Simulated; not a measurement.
# Geometry relaxation, with input and output: Ir (part 1 of 2)

The run: geometry relaxation of Ir (slab, 4 atoms in the cell). Method and program: DFT PBE, scalar-relativistic, plane waves, PAW, no spin polarisation.

The structure derives from an entry of the Crystallography Open Database. The input holds or restrains some coordinates. Forces given for the steps count only the free coordinates.

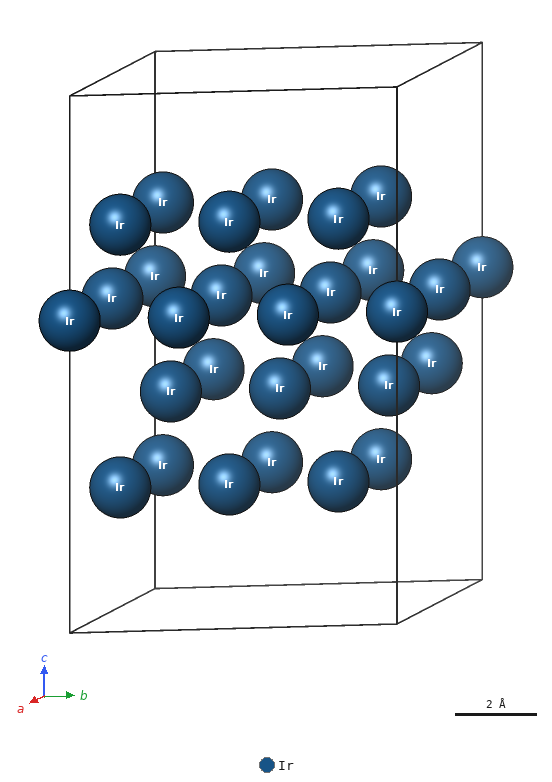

*The input geometry (spheres-only view of the 2 × 3 repeat of the cell, with the vacuum cut short, seen slightly off an axis). An atom can appear more than once, as a periodic image.*

### Input file
```yaml
crystal:
  lattice:
    - [2.7369706003, 0.0, 0.0]
    - [-1.3684853001, 2.3702860693, 0.0]
    - [0.0, 0.0, 23.7041814117]
  atoms:
    - { symbol: Ir, position: [0.6666666667, 0.3333333333, 0.3585865233] }
    - { symbol: Ir, position: [0.3333333333, 0.6666666667, 0.4528621744] }
    - { symbol: Ir, position: [0.0, 0.0, 0.5471378256] }
    - { symbol: Ir, position: [0.6666666667, 0.3333333333, 0.6414134767] }
basis:
  ecutwfc: 420
kpoints:
  mp_grid: { grid: [12, 12, 1] }
hamiltonian:
  xc: pbe
scf:
  occupations: { method: gaussian, width: 0.1 }
output:
  forces: true
  eigenvalues: true
  write_density: true
  write_potential: true
  elf: true
  volumetric_format: npy
relax:
  adjacent_minimum: "off"
  f_tol: 0.03
  max_steps: 70
  constraints: [{ sites: [0, 1] }]
efield:
  axis: 3
  dipole_correction: true
```

Run on 1 thread of AMD EPYC (Zen 3), 189 GiB of memory available, shared host.

Launch command:
```bash
dft run input.yaml --threads 1 --pin off --max-ram 2560MiB --backend cpu --events-out ev --progress --plain --runs-dir out
```

### What the program printed
```
Engine: dft, x86_64-unknown-linux-gnu
Pseudopotentials: kind: paw
Pseudopotential: Ir, paw, valence charge 17, recommended cutoff 420 eV (normal), Ir.paw
Functional definition: PBE
  parameter kappa = 0.804
  parameter beta = 0.06672455060314922
  exchange = pbe_x(kappa = kappa, mu = beta*pi^2/3)
  correlation = pbe_c(beta = beta)
Crystal: 4 atoms, lattice volume = 153.779 Å³
Basis set: ecut = 420 eV, 3025 PW (Γ), exchange–correlation on 40×40×320 points (8 copies of the dense FFT grid, shifted against one another)
Bands: 41, of which v1, the nominal top of the filled ones, is band 34 counted from 1 (33 counted from 0)
Symmetry: 6 space group operations
k-points: 19 of 144 (time reversal used)
Non-local potential: Ir, projectors of the file, l = 0: 3, l = 1: 2, l = 2: 2, l = 3: 1
PAW form: soft (Blöchl's): semilocal exchange-correlation on the pseudo side does not see the compensation charge
PAW one-centre angular grid: Ir, 590 points (default); XC on 64 Gauss nodes
Initial density: superposition of atomic densities (neutral atoms: chi_scale 0, normalization atom), corrected by the library's trained network
Initial wavefunctions: pseudopotential atomic-orbital guess
Functional: x = pbe(κ = 0.804, μ = 0.2195149727645171), c = pbe(β = 0.06672455060314922)
SCF iter   1: F=—  HF=-47739.412766 eV  |F-HF|=—  |Δ(HF+E_count)|=         —  Δρ=6.71e-3  dr2=3.79e-1  ethr=1.77e-3  p=0.000 e·Å  D=2.50e-13 V/Å  ΔV_dip=-0.00 eV  dr2_dipole=8.74e-9  V_vac-E_F(+/−)=5.20/5.20 eV  ⟨swp⟩=7.6  Hψ=3444  notcnv=0  defer=2
efield: sawtooth ramp at fractional position 0.9500 (placed from the atoms, in the widest stretch of the axis that holds none; the zero of the levels goes with the place), width 0.1000; the density the first Hamiltonian is built on has a dipole p = 0.000 e·Å; the dipole correction subtracts the counter field D = 2.50e-13 V/Å, which shifts the + side's vacuum level by -0.00 eV against the − side's; the planar-averaged density in the ramp window peaks in size at 3.1e-5 e/Å³
preconditioner: auto → LDOS  [metal: Δε(μ)=0.058 eV  Ē_g=6.086 eV  σ=0.100 eV  W_gap=0.32  n_scr=16 (ndim 8)  ℏωp=18.0 eV  f_vac=0.563  D(μ)=4.56/eV (n_scr^D=16)  β→1.0]
SCF iter   2: F=—  HF=-47739.411692 eV  |F-HF|=—  |Δ(HF+E_count)|=   1.07e-3  Δρ=2.97e-3  dr2=3.11e-2  ethr=5.58e-4  p=-0.000 e·Å  D=-3.73e-7 V/Å  ΔV_dip=0.00 eV  dr2_dipole=9.07e-8  V_vac-E_F(+/−)=5.43/5.43 eV  ⟨swp⟩=1.5  Hψ=949  notcnv=0  defer=10
SCF iter   3: F=—  HF=-47739.408561 eV  |F-HF|=—  |Δ(HF+E_count)|=   3.13e-3  Δρ=9.36e-4  dr2=2.41e-3  ethr=4.57e-5  p=0.000 e·Å  D=8.17e-7 V/Å  ΔV_dip=-0.00 eV  dr2_dipole=4.37e-8  V_vac-E_F(+/−)=5.46/5.46 eV  ⟨swp⟩=1.9  Hψ=1055  notcnv=0  defer=10
SCF iter   4: F=—  HF=-47739.408406 eV  |F-HF|=—  |Δ(HF+E_count)|=   1.55e-4  Δρ=1.49e-4  dr2=4.32e-5  ethr=3.54e-6  p=0.000 e·Å  D=1.08e-6 V/Å  ΔV_dip=-0.00 eV  dr2_dipole=1.16e-8  V_vac-E_F(+/−)=5.46/5.46 eV  ⟨swp⟩=1.6  Hψ=947  notcnv=0  defer=10
iter 5 did not close the SCF: its close was put off for the readings that it lacked (scf_convergence_deferred on its scf_iter line)
SCF iter   5: F=-47739.408425 eV  HF=-47739.408426 eV  |F-HF|=6.58e-7  |Δ(HF+E_count)|=   2.04e-5  Δρ=3.60e-5  dr2=3.35e-6  ethr=6.35e-8  p=0.000 e·Å  D=1.47e-6 V/Å  ΔV_dip=-0.00 eV  dr2_dipole=1.55e-9  V_vac-E_F(+/−)=5.47/5.47 eV  ⟨swp⟩=2.7  Hψ=1544  notcnv=0  defer=10
SCF iter   6: F=-47739.408426 eV  HF=-47739.408427 eV  |F-HF|=7.23e-7  |Δ(HF+E_count)|=   1.08e-6  Δρ=1.81e-5  dr2=1.12e-6  ethr=4.93e-9  p=-0.000 e·Å  D=-6.22e-7 V/Å  ΔV_dip=0.00 eV  dr2_dipole=1.22e-11  V_vac-E_F(+/−)=5.47/5.47 eV  ⟨swp⟩=16.3  Hψ=7804  notcnv=0
SCF 1 converged in 6 iterations: F = -47739.408426 eV  dr2 = 1.12e-6
  greatest PAW one-centre occupation: 1.000 electrons in one spin orbital (limit 2), on the Ir atom at site 1 (counted from 0), in its partial waves of l = 0
relax step   1: F+E_penalty+E_count = -47739.40842649 eV  Δ(F+E_penalty+E_count) = +0.000e0 eV  max|allowed force component| = 4.671e-1 eV/Å  Δτ_max = 0.0000 Å  (6 SCF iters, dr2 threshold 2.25e-5 eV, accepted)
Initial density: handed on by an earlier stage of this run
Initial wavefunctions: those handed on with the density
iter 1 solved again at ethr=2.22e-3 eV; its pass at ethr=3.10e-3 eV (dr2=1.51e0 eV) is discarded
SCF iter   1: F=—  HF=-47739.408274 eV  |F-HF|=—  |Δ(HF+E_count)|=         —  Δρ=1.14e-2  dr2=1.44e0  ethr=2.22e-3  p=-0.000 e·Å  D=-8.15e-7 V/Å  ΔV_dip=0.00 eV  dr2_dipole=6.11e-1  V_vac-E_F(+/−)=5.44/5.44 eV  ⟨swp⟩=1.1  Hψ=3128  notcnv=0  defer=4
efield: sawtooth ramp at fractional position 0.9500 (handed on by an earlier solve), width 0.1000; the density the first Hamiltonian is built on has a dipole p = -0.000 e·Å; the dipole correction subtracts the counter field D = -8.15e-7 V/Å, which shifts the + side's vacuum level by +0.00 eV against the − side's; the planar-averaged density in the ramp window peaks in size at 4.5e-6 e/Å³
preconditioner: auto → LDOS  [metal: Δε(μ)=0.075 eV  Ē_g=6.295 eV  σ=0.100 eV  W_gap=0.39  n_scr=16 (ndim 8)  ℏωp=18.0 eV  f_vac=0.572  D(μ)=4.26/eV (n_scr^D=16)  β→1.0]
SCF iter   2: F=—  HF=-47739.397443 eV  |F-HF|=—  |Δ(HF+E_count)|=   1.08e-2  Δρ=4.51e-3  dr2=1.06e-1  ethr=2.11e-3  p=0.011 e·Å  D=1.31e-2 V/Å  ΔV_dip=-0.31 eV  dr2_dipole=2.91e-2  V_vac-E_F(+/−)=5.21/5.52 eV  ⟨swp⟩=2.0  Hψ=961  notcnv=0  defer=4
SCF iter   3: F=—  HF=-47739.385518 eV  |F-HF|=—  |Δ(HF+E_count)|=   1.19e-2  Δρ=1.99e-3  dr2=1.99e-2  ethr=1.56e-4  p=0.001 e·Å  D=7.44e-4 V/Å  ΔV_dip=-0.02 eV  dr2_dipole=1.97e-3  V_vac-E_F(+/−)=5.43/5.45 eV  ⟨swp⟩=2.6  Hψ=1419  notcnv=0  defer=11
SCF iter   4: F=—  HF=-47739.381591 eV  |F-HF|=—  |Δ(HF+E_count)|=   3.93e-3  Δρ=3.52e-4  dr2=3.46e-4  ethr=2.93e-5  p=0.003 e·Å  D=3.79e-3 V/Å  ΔV_dip=-0.09 eV  dr2_dipole=1.69e-5  V_vac-E_F(+/−)=5.38/5.47 eV  ⟨swp⟩=2.3  Hψ=1212  notcnv=0  defer=13
SCF iter   5: F=—  HF=-47739.381587 eV  |F-HF|=—  |Δ(HF+E_count)|=   4.63e-6  Δρ=1.43e-4  dr2=7.25e-5  ethr=5.09e-7  p=0.003 e·Å  D=3.24e-3 V/Å  ΔV_dip=-0.08 eV  dr2_dipole=3.00e-7  V_vac-E_F(+/−)=5.39/5.47 eV  ⟨swp⟩=2.8  Hψ=1428  notcnv=0  defer=13
SCF iter   6: F=-47739.381582 eV  HF=-47739.381583 eV  |F-HF|=1.06e-6  |Δ(HF+E_count)|=   3.91e-6  Δρ=5.11e-5  dr2=8.08e-6  ethr=2.01e-8  p=0.002 e·Å  D=2.90e-3 V/Å  ΔV_dip=-0.07 eV  dr2_dipole=1.49e-7  V_vac-E_F(+/−)=5.39/5.46 eV  ⟨swp⟩=18.6  Hψ=8411  notcnv=0
SCF 2 converged in 6 iterations: F = -47739.381582 eV  dr2 = 8.08e-6
  greatest PAW one-centre occupation: 1.000 electrons in one spin orbital (limit 2), on the Ir atom at site 2 (counted from 0), in its partial waves of l = 0
relax step   2: F+E_penalty+E_count = -47739.38158154 eV  Δ(F+E_penalty+E_count) = +2.684e-2 eV  max|allowed force component| = 9.065e-1 eV/Å  Δτ_max = 0.1948 Å  (6 SCF iters, dr2 threshold 1.36e-5 eV, rejected (line search))
iter 1 solved again at ethr=7.08e-4 eV; its pass at ethr=3.10e-3 eV (dr2=4.82e-1 eV) is discarded
SCF iter   1: F=—  HF=-47739.438371 eV  |F-HF|=—  |Δ(HF+E_count)|=         —  Δρ=6.80e-3  dr2=5.55e-1  ethr=7.08e-4  p=0.002 e·Å  D=2.90e-3 V/Å  ΔV_dip=-0.07 eV  dr2_dipole=2.39e-1  V_vac-E_F(+/−)=5.41/5.48 eV  ⟨swp⟩=1.6  Hψ=2803  notcnv=0  defer=13
efield: sawtooth ramp at fractional position 0.9500 (handed on by an earlier solve), width 0.1000; the density the first Hamiltonian is built on has a dipole p = 0.002 e·Å; the dipole correction subtracts the counter field D = 2.90e-3 V/Å, which shifts the + side's vacuum level by -0.07 eV against the − side's; the planar-averaged density in the ramp window peaks in size at 9.2e-7 e/Å³
eigensolver tolerance schedule calibrated: the retry pair's looser diagonalisation under-reported the residual by θ = 0.13 (0.21/decade); ethr = c·dr2/N_el runs at the constant in force after the calibration composes with the one it found (an armed cap, an earlier calibration), c = 2.4e-2
preconditioner: auto → LDOS  [metal: Δε(μ)=0.074 eV  Ē_g=6.165 eV  σ=0.100 eV  W_gap=0.40  n_scr=16 (ndim 8)  ℏωp=18.0 eV  f_vac=0.565  D(μ)=4.55/eV (n_scr^D=16)  β→1.0]
SCF iter   2: F=—  HF=-47739.430102 eV  |F-HF|=—  |Δ(HF+E_count)|=   8.27e-3  Δρ=2.60e-3  dr2=1.69e-2  ethr=1.93e-4  p=-0.002 e·Å  D=-2.78e-3 V/Å  ΔV_dip=0.07 eV  dr2_dipole=3.99e-4  V_vac-E_F(+/−)=5.52/5.45 eV  ⟨swp⟩=2.0  Hψ=1141  notcnv=0  defer=13
SCF iter   3: F=—  HF=-47739.429856 eV  |F-HF|=—  |Δ(HF+E_count)|=   2.46e-4  Δρ=1.90e-3  dr2=1.55e-2  ethr=5.88e-6  p=0.002 e·Å  D=2.94e-3 V/Å  ΔV_dip=-0.07 eV  dr2_dipole=2.12e-4  V_vac-E_F(+/−)=5.40/5.47 eV  ⟨swp⟩=3.1  Hψ=1767  notcnv=0  defer=13
SCF iter   4: F=—  HF=-47739.426363 eV  |F-HF|=—  |Δ(HF+E_count)|=   3.49e-3  Δρ=3.01e-4  dr2=2.15e-4  ethr=5.41e-6  p=0.001 e·Å  D=1.05e-3 V/Å  ΔV_dip=-0.03 eV  dr2_dipole=3.47e-5  V_vac-E_F(+/−)=5.44/5.46 eV  ⟨swp⟩=2.1  Hψ=1347  notcnv=0  defer=13
SCF iter   5: F=—  HF=-47739.426330 eV  |F-HF|=—  |Δ(HF+E_count)|=   3.36e-5  Δρ=9.29e-5  dr2=4.30e-5  ethr=7.49e-8  p=0.001 e·Å  D=8.98e-4 V/Å  ΔV_dip=-0.02 eV  dr2_dipole=5.27e-6  V_vac-E_F(+/−)=5.44/5.46 eV  ⟨swp⟩=3.2  Hψ=1760  notcnv=0  defer=13
SCF iter   6: F=—  HF=-47739.426339 eV  |F-HF|=—  |Δ(HF+E_count)|=   9.39e-6  Δρ=3.05e-5  dr2=2.77e-6  ethr=1.50e-8  p=0.001 e·Å  D=1.02e-3 V/Å  ΔV_dip=-0.02 eV  dr2_dipole=2.45e-7  V_vac-E_F(+/−)=5.44/5.46 eV  ⟨swp⟩=2.5  Hψ=1516  notcnv=0  defer=13
SCF iter   7: F=—  HF=-47739.426340 eV  |F-HF|=—  |Δ(HF+E_count)|=   1.46e-6  Δρ=1.19e-5  dr2=3.15e-7  ethr=9.63e-10  p=0.001 e·Å  D=1.08e-3 V/Å  ΔV_dip=-0.03 eV  dr2_dipole=7.93e-9  V_vac-E_F(+/−)=5.44/5.46 eV  ⟨swp⟩=3.1  Hψ=1635  notcnv=0  defer=13
SCF iter   8: F=-47739.426341 eV  HF=-47739.426341 eV  |F-HF|=3.55e-8  |Δ(HF+E_count)|=   4.11e-7  Δρ=3.24e-6  dr2=3.90e-8  ethr=3.48e-11  p=0.001 e·Å  D=1.13e-3 V/Å  ΔV_dip=-0.03 eV  dr2_dipole=1.53e-8  V_vac-E_F(+/−)=5.44/5.46 eV  ⟨swp⟩=17.8  Hψ=6743  notcnv=0
SCF 3 converged in 8 iterations: F = -47739.426341 eV  dr2 = 3.90e-8
relax step   3: F+E_penalty+E_count = -47739.42634087 eV  Δ(F+E_penalty+E_count) = -1.791e-2 eV  max|allowed force component| = 5.190e-2 eV/Å  Δτ_max = 0.0852 Å  (8 SCF iters, accepted)
SCF iter   1: F=—  HF=-47739.426500 eV  |F-HF|=—  |Δ(HF+E_count)|=         —  Δρ=3.73e-4  dr2=1.73e-3  ethr=2.07e-5  p=0.001 e·Å  D=1.13e-3 V/Å  ΔV_dip=-0.03 eV  dr2_dipole=7.41e-4  V_vac-E_F(+/−)=5.44/5.46 eV  ⟨swp⟩=2.0  Hψ=1372  notcnv=0  defer=10
efield: sawtooth ramp at fractional position 0.9500 (handed on by an earlier solve), width 0.1000; the density the first Hamiltonian is built on has a dipole p = 0.001 e·Å; the dipole correction subtracts the counter field D = 1.13e-3 V/Å, which shifts the + side's vacuum level by -0.03 eV against the − side's; the planar-averaged density in the ramp window peaks in size at 7.9e-7 e/Å³
preconditioner: auto → LDOS  [metal: Δε(μ)=0.070 eV  Ē_g=6.165 eV  σ=0.100 eV  W_gap=0.38  n_scr=16 (ndim 8)  ℏωp=18.0 eV  f_vac=0.566  D(μ)=4.58/eV (n_scr^D=16)  β→1.0]
SCF iter   2: F=—  HF=-47739.426473 eV  |F-HF|=—  |Δ(HF+E_count)|=   2.70e-5  Δρ=1.51e-4  dr2=6.01e-5  ethr=2.55e-6  p=0.001 e·Å  D=8.35e-4 V/Å  ΔV_dip=-0.02 eV  dr2_dipole=9.59e-7  V_vac-E_F(+/−)=5.44/5.46 eV  ⟨swp⟩=1.9  Hψ=1031  notcnv=0  defer=10
SCF iter   3: F=—  HF=-47739.426484 eV  |F-HF|=—  |Δ(HF+E_count)|=   1.08e-5  Δρ=1.16e-4  dr2=6.36e-5  ethr=8.83e-8  p=0.001 e·Å  D=1.13e-3 V/Å  ΔV_dip=-0.03 eV  dr2_dipole=4.05e-8  V_vac-E_F(+/−)=5.44/5.46 eV  ⟨swp⟩=3.0  Hψ=1709  notcnv=0  defer=10
SCF iter   4: F=—  HF=-47739.426470 eV  |F-HF|=—  |Δ(HF+E_count)|=   1.36e-5  Δρ=1.61e-5  dr2=9.97e-7  ethr=8.83e-8  p=0.001 e·Å  D=1.03e-3 V/Å  ΔV_dip=-0.02 eV  dr2_dipole=1.09e-8  V_vac-E_F(+/−)=5.44/5.46 eV  ⟨swp⟩=2.0  Hψ=1131  notcnv=0  defer=10
SCF iter   5: F=—  HF=-47739.426470 eV  |F-HF|=—  |Δ(HF+E_count)|=   1.27e-7  Δρ=5.14e-6  dr2=1.30e-7  ethr=1.47e-10  p=0.001 e·Å  D=1.04e-3 V/Å  ΔV_dip=-0.02 eV  dr2_dipole=6.10e-9  V_vac-E_F(+/−)=5.44/5.46 eV  ⟨swp⟩=17.4  Hψ=7390  notcnv=0
SCF iter   6: F=-47739.426470 eV  HF=-47739.426470 eV  |F-HF|=1.67e-8  |Δ(HF+E_count)|=   4.65e-8  Δρ=1.51e-6  dr2=7.59e-9  ethr=1.47e-10  p=0.001 e·Å  D=1.05e-3 V/Å  ΔV_dip=-0.02 eV  dr2_dipole=5.66e-10  V_vac-E_F(+/−)=5.44/5.46 eV  ⟨swp⟩=11.7  Hψ=5960  notcnv=0
SCF 4 converged in 6 iterations: F = -47739.426470 eV  dr2 = 7.59e-9
relax step   4: F+E_penalty+E_count = -47739.42647027 eV  Δ(F+E_penalty+E_count) = -1.294e-4 eV  max|allowed force component| = 8.263e-3 eV/Å  Δτ_max = 0.0058 Å  (6 SCF iters, accepted)
```

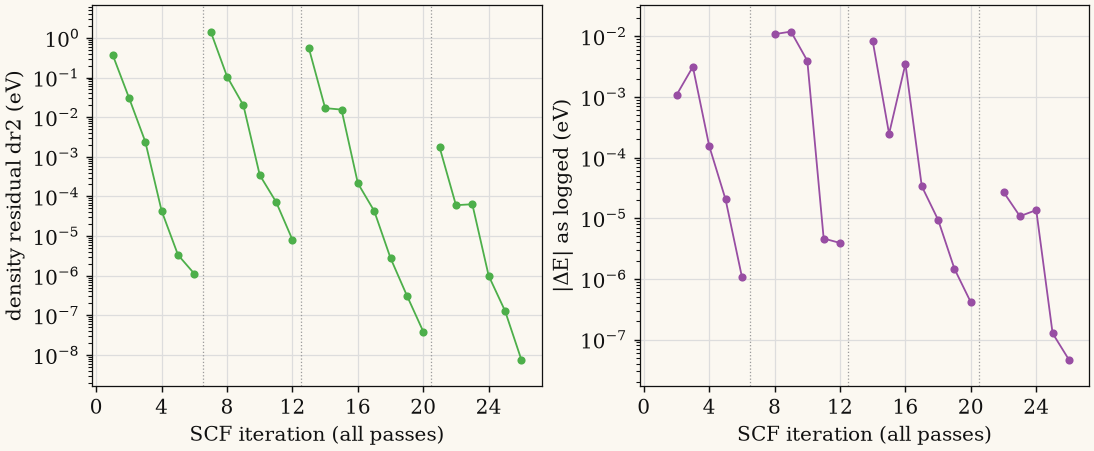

*Convergence of the self-consistent field: density residual dr2 and size of the energy change against the SCF iteration. The dotted lines part the SCF passes of the relaxation: geometry steps, rejected trials and re-solves on a re-selected basis.*

The passes take 6, 6, 8 and 6 iterations.

Cost: the PBE relaxation behind this (4 atoms in its input) took 1.7 min (wall time) on one thread of AMD EPYC (Zen 3). The machine was shared, and the program was a development build.
